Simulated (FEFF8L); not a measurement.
# ErTe₃: extended fine structure at the Er L₃ edge

ErTe₃, orthorhombic, space group Cmcm (No. 63), with a = 4.277 Å, b = 25.275 Å and c = 4.279 Å. The EXAFS of the Er atoms was computed with FEFF from the structure: scattering paths within 6.5 Å, amplitude factor 0.9. Left: the oscillations, weighted by k². Right: the size of their Fourier transform over k from 3 to 13.5 1/Å. Ticks at the foot mark the neighbours' distances.

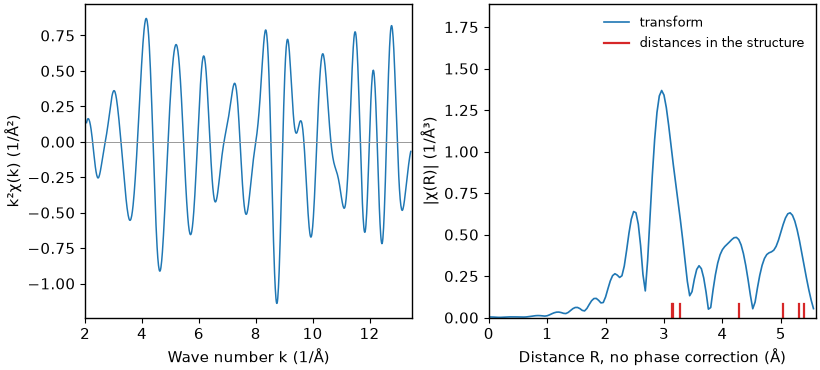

The nearest neighbours are five Te at 3.14 to 3.15 Å, four Te at 3.28 Å, four Er at 4.28 Å and four Er at 5.04 Å. The transform's peaks needn't stand at these distances: no phase correction is made, shells interfere, scattering over several neighbours adds peaks of its own, and a heavy neighbour alone can give two peaks. The highest peak lies at 2.96 Å. The curves are for 77 K; the thermal damping follows a Debye model with 190 K, an assumed value. One Debye temperature serves for all pairs, so stiff bonds are damped too much and soft ones too little.

Wall times in the study that this comes from, which may hold more runs than are used here (FEFF8L, ErTe3, core hole full), all on 1 thread of Arm Neoverse V2, shared host:

| run | wall time |
| --- | --- |
| EXAFS paths | 8.6 s |
| EXAFS from stored paths | 0.05 s |

Each time is that of one step. Some steps read the files of earlier runs, which need not all be listed here.
